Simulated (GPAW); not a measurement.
# How the form of the self-energy moves the gap of TiNCl (Pmmn)

Aim: compare treatments of exchange, screening and correlation for the gap of TiNCl (Pmmn).

Main program and level: GPAW 26.7.0; LDA and many-body steps on it, plane waves.

**1. Starting point**

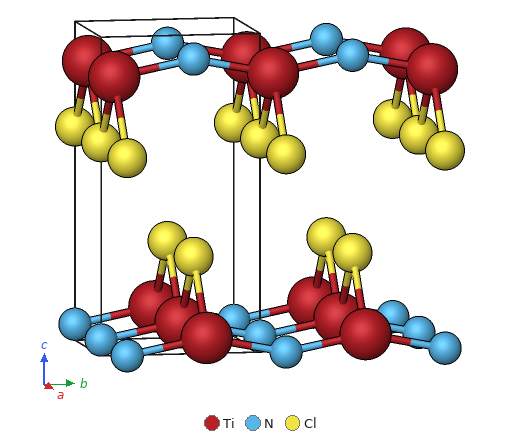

The cell as given, slightly off an axis (titanium red, nitrogen blue, chlorine yellow). 2×2×1 cells are drawn. Some periodic images of atoms are drawn too.

Structure file:

```cif
data_structure
_symmetry_space_group_name_H-M 'Pmmn:1'
_symmetry_Int_Tables_number 59
_cell_length_a 3.2580
_cell_length_b 3.9370
_cell_length_c 7.8030
_cell_angle_alpha 90.000
_cell_angle_beta 90.000
_cell_angle_gamma 90.000
_cell_volume 100.09
loop_
_atom_site_label
_atom_site_type_symbol
_atom_site_symmetry_multiplicity
_atom_site_Wyckoff_symbol
_atom_site_fract_x
_atom_site_fract_y
_atom_site_fract_z
_atom_site_occupancy
Ti1 Ti 2 b 0.00000 0.50000 0.10000 1
N1 N 2 a 0.50000 0.50000 0.95000 1
Cl1 Cl 2 a 0.50000 0.50000 0.33000 1
```

The cell and positions come from the Crystallography Open Database and are kept as given unless a step says otherwise.

**2. Empty states on the mesh, 4×4×2 mesh, 237 bands**

This step: GPAW 26.7.0; DFT, LDA, plane waves, PAW.

The sums over transitions need many empty states on a uniform mesh; this step solves for them.

File run.py:

```python
import json
import numpy as np
from gpaw.mpi import world
from gpaw import GPAW

calc = GPAW('gs.gpw').fixed_density(kpts={'size': (4, 4, 2), 'gamma': True},
    nbands=276,
    convergence={'bands': 237},
    txt='nscf.txt')
calc.write('full.gpw', mode='all')
res = {}
kpts = calc.get_ibz_k_points()
res['kpts'] = kpts
res['eigenvalues'] = [calc.get_eigenvalues(kpt=k) for k in range(len(kpts))]
res['n_electrons'] = calc.get_number_of_electrons()

if world.rank == 0:
    with open('result.json', 'w') as f:
        json.dump(res, f, default=lambda x: x.tolist())
```

Launch:

```sh
$ mpirun -n 4 gpaw python run.py
```

Numbers of over 12 decimals in the logs are rounded to 6 here.

Output:

```text
Diagonalizing LCAO Hamiltonian
Converting LCAO to pw mode
convergence criteria:
- Maximum integral of absolute [eigenst]ate change: 4e-08 eV^2 / valence electron
maximum number of iterations: 100

SCF iterations
|iter     |     time |      energy | eigst |  dens |
|iter:   1|  |             | +4.36 |       |
|iter:   2|  |             | +3.16 |       |
|iter:   3|  |             | +2.05 |       |
[...]
|iter:  13|  |             | -6.52 |       |
|iter:  14|  |             | -7.04 |       |
|iter:  15|  |             | -7.44c|       |
SCF steps: 15
  __  _  _
 | _ |_)|_||  |
 |__||  | ||/\| - 26.7.0

Input parameters:
  mode=PW(ecut=600.0),
  convergence={'bands': 237},
  gpts=array([20, 24, 45]),
  kpts=MonkhorstPack(size=(4, 4, 2), gamma=True),
  maxiter=100,
  nbands=276,
  occupations=Occupations(name='fermi-dirac', width=0.001, fixmagmom=False),
  parallel={},
  xc=XC(name='LDA')
# Writing to full.gpw (mode='all')
  [... matrices ...]

timing:  # [seconds]
  Total: 0.089  # ━━━━━━━━━━━━━━━━━━━━━━━━━━━━━━━━━━━━━━━━━━━━━━━━━━━━━━━━━━━
```

The job ended after 2.4 min (4 MPI ranks of Arm Neoverse V2, shared host; peak memory 1.3 GiB).

Numbers from this step:

| Quantity | Value |
| --- | --- |
| gap | 0.5299 eV |
| k of the valence top | 0, 0, 0.5 |
| k of the conduction bottom | 0, 0, 0 |
| least direct gap | 0.5301 eV |
| k points computed | 18 |
| lowest point of the top converged band, above the valence top | 85.4616 eV |

On this mesh the gap is 0.530 eV.

**3. G0W0, Godby-Needs plasmon pole**

G0W0 replaces the xc potential by the self-energy, built once from these orbitals. Only a window of levels is corrected, while the sums run over the empty bands that the input names.

This step: G0W0 with a vertex from the rALDA kernel on LDA, plane waves, PAW.

File run.py:

```python
import json
import numpy as np
from gpaw.mpi import world
from gpaw.response.g0w0 import G0W0

gw = G0W0('full.gpw',
    filename='gw',
    kpts=[0, 1],
    bands=(22, 26),
    ecut=100,
    nbands=227,
    integrate_gamma='WS',
    ppa=True,
    xc='rALDA',
    fxc_mode=None,
    fxc_modes=['GWP', 'GWS', 'GWG'],
    do_GW_too=True)
gw.calculate()
res = {mode: {k: v for k, v in r.items() if k != 'sigma_eskwn'}
       for mode, r in gw.all_results.items()}

if world.rank == 0:
    with open('result.json', 'w') as f:
        json.dump(res, f, default=lambda x: x.tolist())
```

Launch:

```sh
$ mpirun -n 4 gpaw python run.py
```

Output:

```text
Using integrator: PointIntegrator
FrequencyGridDescriptor(from 0.000+0.000j to 0.000+27.211j eV, 2 points)
Nonperiodic BCs:  [False False False]
Using integrator: PointIntegrator
FrequencyGridDescriptor(from 0.000+0.000j to 0.000+27.211j eV, 2 points)
Nonperiodic BCs:  [False False False]
  ___  _ _ _
 |   || | | |
 | | || | | |
 |__ ||_____|
 |___|

BZ k-points: Symmetries present (total): 4

  [... matrices ...]
32 k-points: 4 x 4 x 2 Monkhorst-Pack grid + [1/8,1/8,1/4]
18 k-points in the irreducible part of the Brillouin zone
       k-points in crystal coordinates                weights
   0:     0.00000000    0.00000000    0.00000000          1/32
   1:     0.00000000    0.00000000    0.50000000          1/32
   2:     0.00000000    0.25000000    0.00000000          2/32
   3:     0.00000000    0.25000000    0.50000000          2/32
   4:     0.00000000    0.50000000    0.00000000          1/32
   5:     0.00000000    0.50000000    0.50000000          1/32
   6:     0.25000000    0.00000000    0.00000000          2/32
   7:     0.25000000    0.00000000    0.50000000          2/32
   8:     0.25000000    0.25000000    0.00000000          4/32
   9:     0.25000000    0.25000000    0.50000000          4/32
          ...
  17:     0.50000000    0.50000000    0.50000000          1/32

Distributing spins, k-points and bands (1 x 2 x 4) over 4 processes
Number of blocks: 1

Quasi particle states:
k-points (IBZ indices): [0, 1]
Band range: (22, 26)
  [... matrices ...]
Computational parameters:
Plane wave cut-off: 100 eV
Number of bands: 227
Coulomb cutoff: None
Broadening: 0.1 eV

fxc modes: GW, GWG, GWP, GWS
Kernel: rALDA
Using Godby-Needs plasmon-pole approximation:
  Fitting energy: i*E0, E0 = 1.000 Hartree
Summing all q:

Calculating screened Coulomb potential
No Coulomb truncation
FrequencyGridDescriptor(from 0.000+0.000j to 0.000+27.211j eV, 2 points)
Removing empty qpoint cache files...

Calculating chi0 body with:
    Ground state adapter containing:
    Number of spins: 1
    Number of kpoints: 32
    Number of irreducible kpoints: 18
    Number of completely occupied states: 24
    Number of partially occupied states: 24
    Occupied states memory: 7.91015625 M / cpu

    Linear response parametrization:
    q_c: [0.0, 0.0, 0.0]
    Number of frequency points: 2
    Planewave cutoff: 100.0
    Number of bands: 227
    Number of planewaves: 227
    Broadening (eta): 1e-06
    comm.size: 4
    kncomm.size: 4
    blockcomm.size: 1

    Memory estimate of potentially large arrays:
        chi0_wGG: 1.572540 M / cpu
Integrating chi0 body.

Symmetries of q_c:
    Direct symmetries (Uq -> q): 4
    Indirect symmetries (TUq -> q): 4
In total 8 allowed symmetries.

  [... matrices ...]
18 groups of equivalent kpoints. 43.75% reduction.

Integral kind: response function
Integrating chi0 head and wings.

Symmetries of q_c:
    Direct symmetries (Uq -> q): 4
    Indirect symmetries (TUq -> q): 4
In total 8 allowed symmetries.

  [... matrices ...]
18 groups of equivalent kpoints. 43.75% reduction.

Integral kind: response function wings
Calculating rALDA kernel at 100.0 eV cutoff
q point 0 complete
q point 1 complete
q point 2 complete
q point 3 complete
q point 4 complete
q point 5 complete
[...]
q point 13 complete
q point 14 complete
q point 15 complete
[... the further q-points ...]

Results:
f:      Occupation numbers
eps:     KS-eigenvalues [eV]
vxc:     KS vxc [eV]
exx:     Exact exchange [eV]
sigma:   Self-energies [eV]
dsigma:  Self-energy derivatives
Z:       Renormalization factors
qp:      QP-energies [eV]

k-point 0 (0): (0.000, 0.000, 0.000)                GWP
band       f     eps     vxc     exx   sigma  dsigma       Z      qp
                                                                  GWP
  22   1.000   3.313 -18.718 -21.320   2.644  -0.316   0.760   3.344
  23   1.000   4.164 -19.729 -21.410   2.392  -0.339   0.747   4.694
  24   0.000   4.696 -20.936 -13.276  -5.631  -0.335   0.749   6.217
  25   0.000   5.796 -21.902 -13.469  -6.241  -0.363   0.734   7.404
                                                                  GWS
  22   1.000   3.313 -18.718 -21.320   2.728  -0.282   0.780   3.411
  23   1.000   4.164 -19.729 -21.410   2.408  -0.302   0.768   4.722
[...]
GWG
[...]
GW
[...]
k-point 1 (1): (0.000, 0.000, 0.500)                GWP
band       f     eps     vxc     exx   sigma  dsigma       Z      qp
                                                                  GWP
[...]
GWS
[...]
GWG
[...]
GW
[...]
23   1.000   4.167 -19.732 -21.399   2.337  -0.322   0.756   4.674
  24   0.000   4.697 -20.937 -13.276  -5.468  -0.323   0.756   6.354
  25   0.000   5.785 -21.816 -13.427  -6.034  -0.347   0.742   7.533
```

Elapsed: 14 min, on 4 MPI ranks; peak memory 7.2 GiB.

This step gave:

| Property | Result |
| --- | --- |
| gap with the vertex in the polarisability | 1.519 eV |
| gap with the vertex in the self-energy | 1.860 eV |
| gap with the vertex in both | 1.710 eV |
| G0W0 gap on the points computed | 1.680 eV |
| least direct G0W0 gap on the computed points | 1.680 eV |
| Z at the valence top | 0.7565 |
| Z at the conduction bottom | 0.7557 |
| starting gap on the mesh | 0.5299 eV |
| k of the valence top | 0, 0, 0.5 |
| k of the conduction bottom | 0, 0, 0 |

The gap on the mesh goes from 0.53 eV to 1.68 eV, a correction of +1.15 eV.

**4. G0W0 with rALDA vertex**

run.py: that of step 3 with these lines changed.

```diff
@@ -9,4 +9,4 @@
     bands=(22, 26),
-    ecut=100,
-    nbands=227,
+    ecut=60,
+    nbands=105,
     integrate_gamma='WS',
@@ -14,5 +14,3 @@
     xc='rALDA',
-    fxc_mode=None,
-    fxc_modes=['GWP', 'GWS', 'GWG'],
-    do_GW_too=True)
+    fxc_mode='GWG')
 gw.calculate()
```

Launch:

```sh
$ mpirun -n 4 gpaw python run.py
```

Output:

```text
Using integrator: PointIntegrator
FrequencyGridDescriptor(from 0.000+0.000j to 0.000+27.211j eV, 2 points)
Nonperiodic BCs:  [False False False]
Using integrator: PointIntegrator
FrequencyGridDescriptor(from 0.000+0.000j to 0.000+27.211j eV, 2 points)
Nonperiodic BCs:  [False False False]
  ___  _ _ _
 |   || | | |
 | | || | | |
 |__ ||_____|
 |___|

BZ k-points: Symmetries present (total): 4

  [... matrices ...]
32 k-points: 4 x 4 x 2 Monkhorst-Pack grid + [1/8,1/8,1/4]
18 k-points in the irreducible part of the Brillouin zone
       k-points in crystal coordinates                weights
   0:     0.00000000    0.00000000    0.00000000          1/32
   1:     0.00000000    0.00000000    0.50000000          1/32
   2:     0.00000000    0.25000000    0.00000000          2/32
[...]
9:     0.25000000    0.25000000    0.50000000          4/32
          ...
  17:     0.50000000    0.50000000    0.50000000          1/32

Distributing spins, k-points and bands (1 x 2 x 4) over 4 processes
Number of blocks: 1

Quasi particle states:
k-points (IBZ indices): [0, 1]
Band range: (22, 26)
  [... matrices ...]
Computational parameters:
Plane wave cut-off: 60 eV
Number of bands: 105
Coulomb cutoff: None
Broadening: 0.1 eV

fxc modes: GWG
Kernel: rALDA
Using Godby-Needs plasmon-pole approximation:
  Fitting energy: i*E0, E0 = 1.000 Hartree
Summing all q:

Calculating screened Coulomb potential
No Coulomb truncation
FrequencyGridDescriptor(from 0.000+0.000j to 0.000+27.211j eV, 2 points)
Removing empty qpoint cache files...

Calculating chi0 body with:
    Ground state adapter containing:
    Number of spins: 1
    Number of kpoints: 32
    Number of irreducible kpoints: 18
    Number of completely occupied states: 24
    Number of partially occupied states: 24
    Occupied states memory: 7.91015625 M / cpu

    Linear response parametrization:
    q_c: [0.0, 0.0, 0.0]
    Number of frequency points: 2
    Planewave cutoff: 60.0
    Number of bands: 105
    Number of planewaves: 101
    Broadening (eta): 1e-06
    comm.size: 4
    kncomm.size: 4
    blockcomm.size: 1

    Memory estimate of potentially large arrays:
        chi0_wGG: 0.311310 M / cpu
Integrating chi0 body.

Symmetries of q_c:
    Direct symmetries (Uq -> q): 4
    Indirect symmetries (TUq -> q): 4
In total 8 allowed symmetries.

  [... matrices ...]
18 groups of equivalent kpoints. 43.75% reduction.

Integral kind: response function
Integrating chi0 head and wings.

Symmetries of q_c:
    Direct symmetries (Uq -> q): 4
    Indirect symmetries (TUq -> q): 4
In total 8 allowed symmetries.

  [... matrices ...]
18 groups of equivalent kpoints. 43.75% reduction.

Integral kind: response function wings
Calculating rALDA kernel at 60.0 eV cutoff
q point 0 complete
q point 1 complete
q point 2 complete
[...]
q point 14 complete
q point 15 complete
[... the further q-points ...]

Results:
f:      Occupation numbers
eps:     KS-eigenvalues [eV]
vxc:     KS vxc [eV]
exx:     Exact exchange [eV]
sigma:   Self-energies [eV]
dsigma:  Self-energy derivatives
Z:       Renormalization factors
qp:      QP-energies [eV]

k-point 0 (0): (0.000, 0.000, 0.000)                GWG
band       f     eps     vxc     exx   sigma  dsigma       Z      qp
                                                                  GWG
  22   1.000   3.313 -18.718 -21.320   3.067  -0.286   0.777   3.674
  23   1.000   4.164 -19.729 -21.410   2.864  -0.309   0.764   5.067
  24   0.000   4.696 -20.936 -13.276  -5.020  -0.317   0.759   6.700
[...]
k-point 1 (1): (0.000, 0.000, 0.500)                GWG
band       f     eps     vxc     exx   sigma  dsigma       Z      qp
                                                                  GWG
[...]
24   0.000   4.697 -20.937 -13.276  -5.021  -0.317   0.759   6.701
  25   0.000   5.785 -21.816 -13.427  -5.595  -0.342   0.745   7.867
```

Elapsed: 3.6 min, on 4 MPI ranks; peak memory 4.2 GiB; 14 min of CPU time.

This step gave:

```
quasiparticle gap on the points computed              : 1.630 eV
least direct quasiparticle gap on the computed points : 1.630 eV
Z at the valence top                                  : 0.7640
Z at the conduction bottom                            : 0.7590
starting gap on the mesh                              : 0.5299 eV
k of the valence top                                  : 0, 0, 0.5
k of the conduction bottom                            : 0, 0, 0
```

Against G0W0 in GPAW (4×4×2 mesh, 227 bands, screening to 100 eV, Godby-Needs plasmon pole), the gap moves by −0.050 eV.

**5. Side by side**

Times are wall times on 4 MPI ranks of Arm Neoverse V2, shared host, good to a factor of about two.

| run | mesh | bands | screening cutoff (eV) | DFT gap (eV) | gap on the mesh (eV) | direct (eV) | time |
| --- | --- | --- | --- | --- | --- | --- | --- |
| G0W0, Godby-Needs plasmon pole | 4×4×2 | 227 | 100 | 0.530 | 1.680 | 1.680 | 14 min |
| G0W0 with rALDA vertex | 4×4×2 | 105 | 60 | 0.530 | 1.630 | 1.630 | 3.6 min |

**6. Outcome**

- G0W0, Godby-Needs plasmon pole: 1.680 eV
- G0W0 with rALDA vertex: 1.630 eV
- known limits: not at the basis limit; coarse k mesh

G0W0 with rALDA vertex: −0.050 eV against G0W0, Godby-Needs plasmon pole, at other bands or cutoff, so not like for like. With the rALDA kernel as a vertex the gap is 1.52 eV (in the polarisability), 1.86 eV (in the self-energy) and 1.71 eV (in both), against 1.68 eV without. Bands and cutoff are finite, so the gap is not at the basis limit. The miss can reach some tenths of an eV and take either sign; the mesh is an error of its own. These stock PAW sets were not made for GW. In the G0W0 runs levels were corrected at 2 k points alone, so a gap called «on the mesh» is the least over those, and an edge elsewhere would be missed. The 4×4×2 mesh is coarse for this cell, which bears on the long-range parts of exchange and screening.

[Paths, hosts, dates, memory and timing lines, banners, echoed tables and standing remarks are left out of the program output.]

[Logs are printed without paths, hosts, clocks, repeated set-up lines and the standing remarks that a program may print on its own settings, such as how far it seeks lower states.]

[Runs of the session that timed out or met a known fault of the program may be left out.]

[Hosts, paths, dates, database ids (printed as entryN), source tags and the programs' standing remarks are cut or masked in the printed files.]
